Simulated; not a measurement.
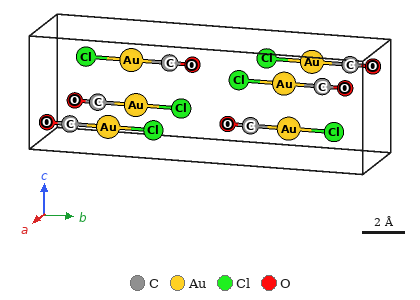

The structure as given in the input (ball-and-stick view of the cell 2 times as large as that of the calculation, set on its symmetry axes, seen slightly off an axis).

## Geometry relaxation of AuCClO (part 1 of 2)

AuCClO (8 atoms in the cell), computed with DFT r2SCAN, scalar-relativistic, plane waves, PAW, no spin polarisation.

The structure derives from a Materials Project entry.

**Input file**
```yaml
crystal:
  lattice:
    - [2.236469, -8.346698, 0.0]
    - [2.236469, 8.346698, 0.0]
    - [0.0, 0.0, 5.580896]
  atoms:
    - { symbol: C, position: [0.878623, 0.121377, 0.25] }
    - { symbol: C, position: [0.121377, 0.878623, 0.75] }
    - { symbol: Au, position: [0.764008, 0.235992, 0.25] }
    - { symbol: Au, position: [0.235992, 0.764008, 0.75] }
    - { symbol: Cl, position: [0.371918, 0.628082, 0.75] }
    - { symbol: Cl, position: [0.628082, 0.371918, 0.25] }
    - { symbol: O, position: [0.94722, 0.05278, 0.25] }
    - { symbol: O, position: [0.05278, 0.94722, 0.75] }
basis:
  ecutwfc: 500
kpoints:
  mp_grid: { grid: [6, 6, 4] }
hamiltonian:
  xc: r2scan
scf:
  occupations: { method: gaussian, width: 0.1 }
output:
  forces: true
  stress: true
  eigenvalues: true
relax:
  adjacent_minimum: "off"
  f_tol: 0.05
  max_steps: 80
  cell: { stress_tol: 0.5 }
```

Machine: 4 threads of Intel Xeon @ 2.50GHz (Skylake/Cascade Lake), 189 GiB of memory available, shared host.

Launched with:
```bash
dft run input.yaml --threads 4 --pin off --max-ram 10240MiB --backend cpu --events-out ev --progress --plain --runs-dir out
```

**What the program printed**
```
Engine: dft, x86_64-unknown-linux-gnu
Pseudopotentials: kind: paw
Pseudopotential: C, paw, valence charge 4, recommended cutoff 500 eV (meta_gga), C.paw
Pseudopotential: Au, paw, valence charge 19, recommended cutoff 500 eV (meta_gga), Au.paw
Pseudopotential: Cl, paw, valence charge 7, recommended cutoff 500 eV (meta_gga), Cl.paw
Pseudopotential: O, paw, valence charge 6, recommended cutoff 500 eV (meta_gga), O.paw
Functional definition: r2SCAN
  parameter k0 = 0.174
  parameter k1 = 0.065
  parameter a1 = 4.9479
  exchange = r2scan_x(k0 = k0, k1 = k1, a1 = a1)
  correlation = r2scan_c
Crystal: 8 atoms, lattice volume = 208.359 Å³
Basis set: ecut = 500 eV, 5267 PW (Γ), exchange–correlation on 256×256×180 points (64 copies of the dense FFT grid, shifted against one another)
Bands: 44, of which v1, the nominal top of the filled ones, is band 36 counted from 1 (35 counted from 0)
Symmetry: 8 space group operations
Space group: Cmcm (ITA 63), of the structure as read, at distance tolerance 5.9e-5 Å
k-points: 39 of 144
Non-local potential: C, projectors of the file, l = 0: 2, l = 1: 2, l = 2: 1
Non-local potential: Au, projectors of the file, l = 0: 3, l = 1: 2, l = 2: 2, l = 3: 1
Non-local potential: Cl, projectors of the file, l = 0: 2, l = 1: 2, l = 2: 2
Non-local potential: O, projectors of the file, l = 0: 2, l = 1: 2, l = 2: 1
PAW form: soft (Blöchl's): semilocal exchange-correlation on the pseudo side does not see the compensation charge
PAW frozen core: C, regenerated for the run's functional (the file was generated under x = pbe(κ = 0.804, μ = 0.2195149727645171), c = pbe(β = 0.06672455060314922))
PAW frozen core: Au, regenerated for the run's functional (the file was generated under x = pbe(κ = 0.804, μ = 0.2195149727645171), c = pbe(β = 0.06672455060314922))
PAW frozen core: Cl, regenerated for the run's functional (the file was generated under x = pbe(κ = 0.804, μ = 0.2195149727645171), c = pbe(β = 0.06672455060314922))
PAW frozen core: O, regenerated for the run's functional (the file was generated under x = pbe(κ = 0.804, μ = 0.2195149727645171), c = pbe(β = 0.06672455060314922))
PAW one-centre angular grid: C, 302 points (default); XC on 239 of its mesh's 2573 points in the sphere
PAW one-centre angular grid: Au, 590 points (default); XC on 160 Gauss nodes
PAW one-centre angular grid: Cl, 302 points (default); XC on 160 Gauss nodes
PAW one-centre angular grid: O, 302 points (default); XC on 160 Gauss nodes
Initial density: superposition of atomic densities (neutral atoms: chi_scale 0, normalization atom), corrected by the library's trained network
Initial wavefunctions: pseudopotential atomic-orbital guess
Functional: x = r2scan, c = r2scan; τ floored in thin density (d = 2e-4 eV/Å³)
SCF iter   1: F=—  HF=-30133.539065 eV  |F-HF|=—  |Δ(HF+E_count)|=         —  Δρ=1.06e-2  dr2=2.35e-1  dr2_τ=6.72e-1  ethr=1.77e-3  ⟨swp⟩=6.9  Hψ=7367  notcnv=0
preconditioner: auto → Resta (q_TF=auto, 2.285 Å⁻¹)  ε∞=4.5  [insulator: Δε(μ)=3.593 eV  Ē_g=9.968 eV  σ=0.100 eV  W_gap=1.00  n_scr=42 (ndim 8)  ℏωp=18.6 eV  f_vac=0.237  D(μ)=0.00/eV (n_scr^D=0)  ε∞_Penn≈4.5]
SCF iter   2: F=—  HF=-30133.546012 eV  |F-HF|=—  |Δ(HF+E_count)|=   6.95e-3  Δρ=3.86e-3  dr2=1.35e-2  dr2_τ=9.88e-3  ethr=3.26e-4  ⟨swp⟩=2.0  Hψ=3177  notcnv=0  defer=98
SCF iter   3: F=—  HF=-30133.546614 eV  |F-HF|=—  |Δ(HF+E_count)|=   6.01e-4  Δρ=2.04e-3  dr2=4.39e-3  dr2_τ=3.81e-4  ethr=1.88e-5  ⟨swp⟩=2.1  Hψ=2781  notcnv=0  defer=98
SCF iter   4: F=—  HF=-30133.547032 eV  |F-HF|=—  |Δ(HF+E_count)|=   4.19e-4  Δρ=5.02e-4  dr2=5.33e-4  dr2_τ=6.41e-5  ethr=6.10e-6  ⟨swp⟩=2.1  Hψ=2558  notcnv=0  defer=98
SCF iter   5: F=—  HF=-30133.547055 eV  |F-HF|=—  |Δ(HF+E_count)|=   2.22e-5  Δρ=2.60e-4  dr2=1.60e-4  dr2_τ=1.64e-5  ethr=7.40e-7  ⟨swp⟩=2.0  Hψ=2411  notcnv=0  defer=98
SCF iter   6: F=—  HF=-30133.547074 eV  |F-HF|=—  |Δ(HF+E_count)|=   1.92e-5  Δρ=9.20e-5  dr2=2.83e-5  dr2_τ=7.04e-7  ethr=2.22e-7  ⟨swp⟩=2.4  Hψ=2193  notcnv=0  defer=98
SCF iter   7: F=—  HF=-30133.547227 eV  |F-HF|=—  |Δ(HF+E_count)|=   1.54e-4  Δρ=2.12e-5  dr2=1.81e-6  dr2_τ=4.22e-8  ethr=3.94e-8  ⟨swp⟩=2.2  Hψ=2509  notcnv=0  defer=98
SCF iter   8: F=-30133.547229 eV  HF=-30133.547229 eV  |F-HF|=7.87e-8  |Δ(HF+E_count)|=   1.31e-6  Δρ=4.81e-6  dr2=8.59e-8  dr2_τ=9.08e-9  ethr=1.39e-10  ⟨swp⟩=10.5  Hψ=9168  notcnv=0
SCF 1 converged in 8 iterations: F = -30133.547229 eV  dr2 = 8.59e-8
  greatest PAW one-centre occupation: 1.003 electrons in one spin orbital (limit 2), on the Au atom at site 3 (counted from 0), in its partial waves of l = 0
relax step   1: F+E_penalty+E_count = -30133.54722873 eV  Δ(F+E_penalty+E_count) = +0.000e0 eV  max|allowed force component| = 1.927e0 eV/Å  Δτ_max = 0.0000 Å  P = -2.519 GPa  Ω = 208.359 Å³  (8 SCF iters, dr2 threshold 1.00e-7 eV, accepted)
Crystal: 8 atoms, lattice volume = 194.823 Å³
Basis set: ecut = 500 eV, 4955 PW (Γ), exchange–correlation on 256×256×180 points (64 copies of the dense FFT grid, shifted against one another)
Initial density: handed on by an earlier stage of this run
Initial wavefunctions: those handed on with the density
iter 1 solved again at ethr=1.00e-4 eV; its pass at ethr=3.10e-3 eV (dr2=7.24e-2 eV) is discarded
SCF iter   1: F=—  HF=-30133.363705 eV  |F-HF|=—  |Δ(HF+E_count)|=         —  Δρ=5.89e-3  dr2=7.68e-2  dr2_τ=5.25e-1  ethr=1.00e-4  ⟨swp⟩=2.0  Hψ=8640  notcnv=0
preconditioner: auto → Resta (q_TF=auto, 2.311 Å⁻¹)  ε∞=4.6  [insulator: Δε(μ)=3.357 eV  Ē_g=10.158 eV  σ=0.100 eV  W_gap=1.00  n_scr=40 (ndim 8)  ℏωp=19.2 eV  f_vac=0.213  D(μ)=0.00/eV (n_scr^D=0)  ε∞_Penn≈4.6]
SCF iter   2: F=—  HF=-30133.650733 eV  |F-HF|=—  |Δ(HF+E_count)|=   2.87e-1  Δρ=2.67e-3  dr2=1.52e-2  dr2_τ=8.48e-4  ethr=1.00e-4  ⟨swp⟩=2.8  Hψ=3190  notcnv=0
SCF iter   3: F=—  HF=-30133.649519 eV  |F-HF|=—  |Δ(HF+E_count)|=   1.21e-3  Δρ=9.63e-4  dr2=2.68e-3  dr2_τ=3.86e-4  ethr=2.12e-5  ⟨swp⟩=2.1  Hψ=2889  notcnv=0
SCF iter   4: F=—  HF=-30133.649354 eV  |F-HF|=—  |Δ(HF+E_count)|=   1.65e-4  Δρ=3.62e-4  dr2=6.10e-4  dr2_τ=1.47e-5  ethr=3.72e-6  ⟨swp⟩=3.0  Hψ=2886  notcnv=0
SCF iter   5: F=—  HF=-30133.649594 eV  |F-HF|=—  |Δ(HF+E_count)|=   2.40e-4  Δρ=3.57e-4  dr2=2.60e-4  dr2_τ=2.85e-5  ethr=8.47e-7  ⟨swp⟩=2.0  Hψ=2806  notcnv=0
SCF iter   6: F=—  HF=-30133.649570 eV  |F-HF|=—  |Δ(HF+E_count)|=   2.42e-5  Δρ=9.88e-5  dr2=1.42e-5  dr2_τ=2.62e-6  ethr=3.61e-7  ⟨swp⟩=2.0  Hψ=2154  notcnv=0
SCF iter   7: F=—  HF=-30133.649583 eV  |F-HF|=—  |Δ(HF+E_count)|=   1.31e-5  Δρ=3.02e-5  dr2=2.53e-6  dr2_τ=1.36e-7  ethr=1.97e-8  ⟨swp⟩=2.0  Hψ=2578  notcnv=0
SCF iter   8: F=-30133.649588 eV  HF=-30133.649588 eV  |F-HF|=3.93e-7  |Δ(HF+E_count)|=   4.93e-6  Δρ=7.92e-6  dr2=2.13e-7  dr2_τ=1.49e-8  ethr=1.11e-9  ⟨swp⟩=8.2  Hψ=7833  notcnv=0
SCF 2 converged in 8 iterations: F = -30133.649588 eV  dr2 = 2.13e-7
relax step   2: F+E_penalty+E_count = -30133.64958814 eV  Δ(F+E_penalty+E_count) = -1.024e-1 eV  max|allowed force component| = 1.347e-1 eV/Å  Δτ_max = 0.0277 Å  P = -0.250 GPa  Ω = 194.823 Å³  energy of the carried Pulay correction = +2.923e-3 eV  (8 SCF iters, dr2 threshold 8.00e-7 eV, accepted)
Crystal: 8 atoms, lattice volume = 181.301 Å³
Basis set: ecut = 500 eV, 4603 PW (Γ), exchange–correlation on 256×256×180 points (64 copies of the dense FFT grid, shifted against one another)
iter 1 solved again at ethr=8.14e-4 eV; its pass at ethr=3.10e-3 eV (dr2=5.86e-1 eV) is discarded
SCF iter   1: F=—  HF=-30132.707915 eV  |F-HF|=—  |Δ(HF+E_count)|=         —  Δρ=3.40e-2  dr2=5.91e-1  dr2_τ=1.02e1  ethr=8.14e-4  ⟨swp⟩=1.0  Hψ=9148  notcnv=0
preconditioner: auto → Resta (q_TF=auto, 2.339 Å⁻¹)  ε∞=4.8  [insulator: Δε(μ)=2.670 eV  Ē_g=10.198 eV  σ=0.100 eV  W_gap=1.00  n_scr=40 (ndim 8)  ℏωp=19.9 eV  f_vac=0.189  D(μ)=0.00/eV (n_scr^D=0)  ε∞_Penn≈4.8]
SCF iter   2: F=—  HF=-30133.599269 eV  |F-HF|=—  |Δ(HF+E_count)|=   8.91e-1  Δρ=1.82e-2  dr2=1.70e-1  dr2_τ=2.32e-2  ethr=8.14e-4  ⟨swp⟩=3.2  Hψ=3272  notcnv=0
SCF iter   3: F=—  HF=-30133.646119 eV  |F-HF|=—  |Δ(HF+E_count)|=   4.68e-2  Δρ=6.52e-3  dr2=3.96e-2  dr2_τ=8.38e-3  ethr=2.36e-4  ⟨swp⟩=2.0  Hψ=3109  notcnv=0  defer=70
SCF iter   4: F=—  HF=-30133.647458 eV  |F-HF|=—  |Δ(HF+E_count)|=   1.34e-3  Δρ=1.31e-3  dr2=2.35e-3  dr2_τ=5.49e-4  ethr=5.50e-5  ⟨swp⟩=2.0  Hψ=2875  notcnv=0  defer=70
SCF iter   5: F=—  HF=-30133.647296 eV  |F-HF|=—  |Δ(HF+E_count)|=   1.63e-4  Δρ=3.81e-4  dr2=2.32e-4  dr2_τ=1.63e-5  ethr=3.27e-6  ⟨swp⟩=2.0  Hψ=2179  notcnv=0  defer=70
SCF iter   6: F=—  HF=-30133.647564 eV  |F-HF|=—  |Δ(HF+E_count)|=   2.68e-4  Δρ=1.31e-4  dr2=4.73e-5  dr2_τ=6.11e-6  ethr=3.22e-7  ⟨swp⟩=2.0  Hψ=2555  notcnv=0  defer=70
SCF iter   7: F=—  HF=-30133.647574 eV  |F-HF|=—  |Δ(HF+E_count)|=   1.02e-5  Δρ=5.24e-5  dr2=6.04e-6  dr2_τ=8.93e-7  ethr=6.57e-8  ⟨swp⟩=2.0  Hψ=2555  notcnv=0  defer=70
SCF iter   8: F=-30133.647576 eV  HF=-30133.647576 eV  |F-HF|=2.51e-7  |Δ(HF+E_count)|=   1.63e-6  Δρ=1.57e-5  dr2=5.51e-7  dr2_τ=3.76e-8  ethr=1.11e-9  ⟨swp⟩=9.4  Hψ=8589  notcnv=0
SCF 3 converged in 8 iterations: F = -30133.647576 eV  dr2 = 5.51e-7
relax step   3: F+E_penalty+E_count = -30133.64757613 eV  Δ(F+E_penalty+E_count) = +2.012e-3 eV  max|allowed force component| = 4.399e-1 eV/Å  Δτ_max = 0.1755 Å  P = +0.770 GPa  Ω = 181.301 Å³  energy of the carried Pulay correction = +6.046e-3 eV  (8 SCF iters, dr2 threshold 8.00e-7 eV, rejected (line search))
Crystal: 8 atoms, lattice volume = 186.745 Å³
Basis set: ecut = 500 eV, 4791 PW (Γ), exchange–correlation on 256×256×180 points (64 copies of the dense FFT grid, shifted against one another)
iter 1 solved again at ethr=7.70e-4 eV; its pass at ethr=3.10e-3 eV (dr2=5.55e-1 eV) is discarded
SCF iter   1: F=—  HF=-30132.202830 eV  |F-HF|=—  |Δ(HF+E_count)|=         —  Δρ=3.12e-2  dr2=5.61e-1  dr2_τ=8.89e0  ethr=7.70e-4  ⟨swp⟩=1.0  Hψ=8497  notcnv=0
preconditioner: auto → Resta (q_TF=auto, 2.328 Å⁻¹)  ε∞=4.7  [insulator: Δε(μ)=3.050 eV  Ē_g=10.150 eV  σ=0.100 eV  W_gap=1.00  n_scr=40 (ndim 8)  ℏωp=19.6 eV  f_vac=0.201  D(μ)=0.00/eV (n_scr^D=0)  ε∞_Penn≈4.7]
SCF iter   2: F=—  HF=-30133.622920 eV  |F-HF|=—  |Δ(HF+E_count)|=    1.42e0  Δρ=1.75e-2  dr2=1.67e-1  dr2_τ=2.37e-2  ethr=7.70e-4  ⟨swp⟩=3.2  Hψ=3996  notcnv=0  defer=10
SCF iter   3: F=—  HF=-30133.663776 eV  |F-HF|=—  |Δ(HF+E_count)|=   4.09e-2  Δρ=6.79e-3  dr2=3.50e-2  dr2_τ=5.10e-3  ethr=2.32e-4  ⟨swp⟩=2.0  Hψ=3066  notcnv=0  defer=70
SCF iter   4: F=—  HF=-30133.671837 eV  |F-HF|=—  |Δ(HF+E_count)|=   8.06e-3  Δρ=1.73e-3  dr2=4.85e-3  dr2_τ=1.07e-3  ethr=4.87e-5  ⟨swp⟩=2.0  Hψ=2872  notcnv=0  defer=70
SCF iter   5: F=—  HF=-30133.671035 eV  |F-HF|=—  |Δ(HF+E_count)|=   8.03e-4  Δρ=5.24e-4  dr2=3.83e-4  dr2_τ=3.56e-5  ethr=6.73e-6  ⟨swp⟩=2.0  Hψ=2268  notcnv=0  defer=72
SCF iter   6: F=—  HF=-30133.671131 eV  |F-HF|=—  |Δ(HF+E_count)|=   9.63e-5  Δρ=1.57e-4  dr2=6.81e-5  dr2_τ=8.30e-6  ethr=5.33e-7  ⟨swp⟩=2.3  Hψ=2865  notcnv=0  defer=72
SCF iter   7: F=—  HF=-30133.671133 eV  |F-HF|=—  |Δ(HF+E_count)|=   1.88e-6  Δρ=6.36e-5  dr2=1.11e-5  dr2_τ=1.30e-6  ethr=9.46e-8  ⟨swp⟩=2.0  Hψ=2560  notcnv=0  defer=72
SCF iter   8: F=—  HF=-30133.671139 eV  |F-HF|=—  |Δ(HF+E_count)|=   6.00e-6  Δρ=2.04e-5  dr2=1.23e-6  dr2_τ=8.71e-8  ethr=1.54e-8  ⟨swp⟩=2.5  Hψ=2875  notcnv=0  defer=72
SCF iter   9: F=—  HF=-30133.671285 eV  |F-HF|=—  |Δ(HF+E_count)|=   1.46e-4  Δρ=4.95e-6  dr2=1.01e-7  dr2_τ=3.59e-9  ethr=1.70e-9  ⟨swp⟩=2.1  Hψ=2560  notcnv=0  defer=72
SCF iter  10: F=-30133.671285 eV  HF=-30133.671285 eV  |F-HF|=7.08e-9  |Δ(HF+E_count)|=   5.82e-8  Δρ=1.39e-6  dr2=5.95e-9  dr2_τ=3.05e-10  ethr=1.11e-11  ⟨swp⟩=10.3  Hψ=8904  notcnv=0
SCF 4 converged in 10 iterations: F = -30133.671285 eV  dr2 = 5.95e-9
relax step   4: F+E_penalty+E_count = -30133.67128490 eV  Δ(F+E_penalty+E_count) = -2.170e-2 eV  max|allowed force component| = 9.081e-2 eV/Å  Δτ_max = 0.0246 Å  P = +0.077 GPa  Ω = 186.745 Å³  energy of the carried Pulay correction = +4.763e-3 eV  (10 SCF iters, accepted)
Crystal: 8 atoms, lattice volume = 180.316 Å³
Basis set: ecut = 500 eV, 4571 PW (Γ), exchange–correlation on 256×256×180 points (64 copies of the dense FFT grid, shifted against one another)
iter 1 solved again at ethr=7.76e-5 eV; its pass at ethr=3.10e-3 eV (dr2=5.59e-2 eV) is discarded
SCF iter   1: F=—  HF=-30133.414954 eV  |F-HF|=—  |Δ(HF+E_count)|=         —  Δρ=9.35e-3  dr2=5.98e-2  dr2_τ=9.30e-1  ethr=7.76e-5  ⟨swp⟩=1.8  Hψ=8269  notcnv=0
preconditioner: auto → Resta (q_TF=auto, 2.341 Å⁻¹)  ε∞=4.8  [insulator: Δε(μ)=2.879 eV  Ē_g=10.207 eV  σ=0.100 eV  W_gap=1.00  n_scr=40 (ndim 8)  ℏωp=19.9 eV  f_vac=0.185  D(μ)=0.00/eV (n_scr^D=0)  ε∞_Penn≈4.8]
SCF iter   2: F=—  HF=-30133.672019 eV  |F-HF|=—  |Δ(HF+E_count)|=   2.57e-1  Δρ=5.28e-3  dr2=1.49e-2  dr2_τ=2.40e-3  ethr=7.76e-5  ⟨swp⟩=2.2  Hψ=3362  notcnv=0
SCF iter   3: F=—  HF=-30133.676040 eV  |F-HF|=—  |Δ(HF+E_count)|=   4.02e-3  Δρ=2.19e-3  dr2=3.54e-3  dr2_τ=5.26e-4  ethr=2.07e-5  ⟨swp⟩=2.1  Hψ=1875  notcnv=0
SCF iter   4: F=—  HF=-30133.676942 eV  |F-HF|=—  |Δ(HF+E_count)|=   9.02e-4  Δρ=5.22e-4  dr2=4.28e-4  dr2_τ=9.10e-5  ethr=4.92e-6  ⟨swp⟩=2.2  Hψ=2515  notcnv=0
SCF iter   5: F=—  HF=-30133.677027 eV  |F-HF|=—  |Δ(HF+E_count)|=   8.50e-5  Δρ=1.31e-4  dr2=4.10e-5  dr2_τ=2.04e-6  ethr=5.95e-7  ⟨swp⟩=2.0  Hψ=2392  notcnv=0
SCF iter   6: F=—  HF=-30133.677039 eV  |F-HF|=—  |Δ(HF+E_count)|=   1.16e-5  Δρ=4.52e-5  dr2=7.10e-6  dr2_τ=7.86e-7  ethr=5.69e-8  ⟨swp⟩=2.1  Hψ=2400  notcnv=0
SCF iter   7: F=-30133.677040 eV  HF=-30133.677040 eV  |F-HF|=5.50e-8  |Δ(HF+E_count)|=   1.31e-6  Δρ=1.73e-5  dr2=7.19e-7  dr2_τ=8.10e-8  ethr=1.11e-9  ⟨swp⟩=5.6  Hψ=8735  notcnv=0
SCF 5 converged in 7 iterations: F = -30133.677040 eV  dr2 = 7.19e-7
relax step   5: F+E_penalty+E_count = -30133.67704017 eV  Δ(F+E_penalty+E_count) = -5.755e-3 eV  max|allowed force component| = 5.748e-2 eV/Å  Δτ_max = 0.0580 Å  P = +0.110 GPa  Ω = 180.316 Å³  energy of the carried Pulay correction = +6.282e-3 eV  (7 SCF iters, dr2 threshold 8.00e-7 eV, accepted)
Crystal: 8 atoms, lattice volume = 181.764 Å³
Basis set: ecut = 500 eV, 4631 PW (Γ), exchange–correlation on 256×256×180 points (64 copies of the dense FFT grid, shifted against one another)
iter 1 solved again at ethr=2.06e-5 eV; its pass at ethr=3.10e-3 eV (dr2=1.48e-2 eV) is discarded
SCF iter   1: F=—  HF=-30133.600767 eV  |F-HF|=—  |Δ(HF+E_count)|=         —  Δρ=5.02e-3  dr2=1.51e-2  dr2_τ=2.30e-1  ethr=2.06e-5  ⟨swp⟩=2.0  Hψ=7622  notcnv=0
preconditioner: auto → Resta (q_TF=auto, 2.338 Å⁻¹)  ε∞=4.8  [insulator: Δε(μ)=2.934 eV  Ē_g=10.199 eV  σ=0.100 eV  W_gap=1.00  n_scr=40 (ndim 8)  ℏωp=19.9 eV  f_vac=0.190  D(μ)=0.00/eV (n_scr^D=0)  ε∞_Penn≈4.8]
SCF iter   2: F=—  HF=-30133.676538 eV  |F-HF|=—  |Δ(HF+E_count)|=   7.58e-2  Δρ=2.91e-3  dr2=4.75e-3  dr2_τ=6.61e-4  ethr=2.06e-5  ⟨swp⟩=2.0  Hψ=3355  notcnv=0
SCF iter   3: F=—  HF=-30133.677458 eV  |F-HF|=—  |Δ(HF+E_count)|=   9.20e-4  Δρ=1.29e-3  dr2=9.72e-4  dr2_τ=1.25e-4  ethr=6.60e-6  ⟨swp⟩=1.6  Hψ=1852  notcnv=0
SCF iter   4: F=—  HF=-30133.677835 eV  |F-HF|=—  |Δ(HF+E_count)|=   3.77e-4  Δρ=3.68e-4  dr2=2.15e-4  dr2_τ=3.85e-5  ethr=1.35e-6  ⟨swp⟩=2.0  Hψ=2487  notcnv=0
SCF iter   5: F=—  HF=-30133.677794 eV  |F-HF|=—  |Δ(HF+E_count)|=   4.03e-5  Δρ=7.54e-5  dr2=8.53e-6  dr2_τ=1.09e-6  ethr=2.98e-7  ⟨swp⟩=2.0  Hψ=2201  notcnv=0
SCF iter   6: F=—  HF=-30133.677948 eV  |F-HF|=—  |Δ(HF+E_count)|=   1.54e-4  Δρ=2.53e-5  dr2=1.53e-6  dr2_τ=1.39e-7  ethr=1.19e-8  ⟨swp⟩=2.0  Hψ=2636  notcnv=0
SCF iter   7: F=-30133.677948 eV  HF=-30133.677948 eV  |F-HF|=3.35e-9  |Δ(HF+E_count)|=   4.93e-7  Δρ=8.87e-6  dr2=1.78e-7  dr2_τ=2.07e-8  ethr=2.87e-10  ⟨swp⟩=4.6  Hψ=7901  notcnv=0
SCF 6 converged in 7 iterations: F = -30133.677948 eV  dr2 = 1.78e-7
```

The r2SCAN cell relaxation behind this (8 atoms in its input) took 3.9 min (wall time) on 4 threads of Intel Xeon at 2.5 GHz (Skylake/Cascade Lake). The machine was shared, so the time is rough. The program was a development build.
